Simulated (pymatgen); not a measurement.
# Reading strain from powder lines: Ba₂H₃I

Ba₂H₃I in the trigonal space group P3̄m1; a = 4.536 Å and c = 8.120 Å (computed by DFT). Kinematic patterns for Mo Kα radiation (0.7107 Å), computed for this cell and for copies with all axes scaled by −1.0 % and +0.5 %.

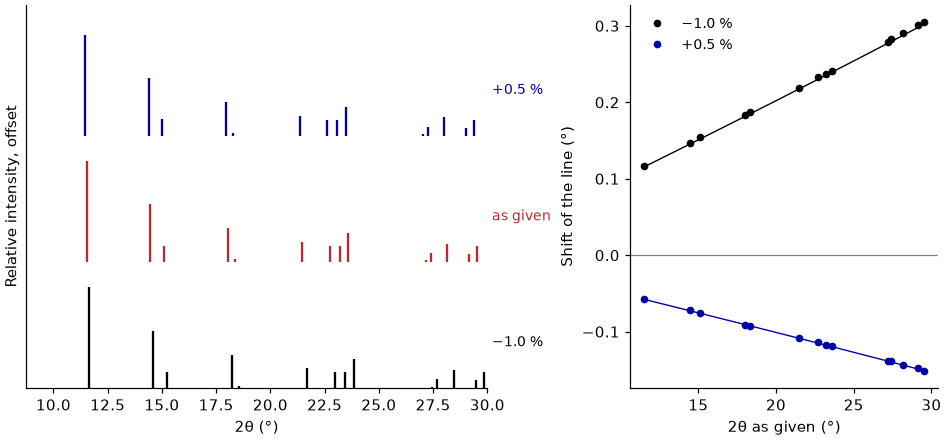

When every axis shrinks by 1.0 %, (011) at 11.53° moves by 0.12° and (212) at 29.53° by 0.30°. Differentiating Bragg's law gives Δ(2θ) = −2 tan θ · Δd/d (the curves on the right), so the same strain shifts lines at high angles most. That's why lattice constants are best taken from them. The structure is taken as given: this run doesn't tell whether it is the form that the compound takes at room conditions.

What the underlying runs cost (pymatgen, X-ray powder pattern, Ba2H3I): 3 runs, 1.2 to 1.3 s each, on 1 thread of Arm Neoverse V2, shared host.
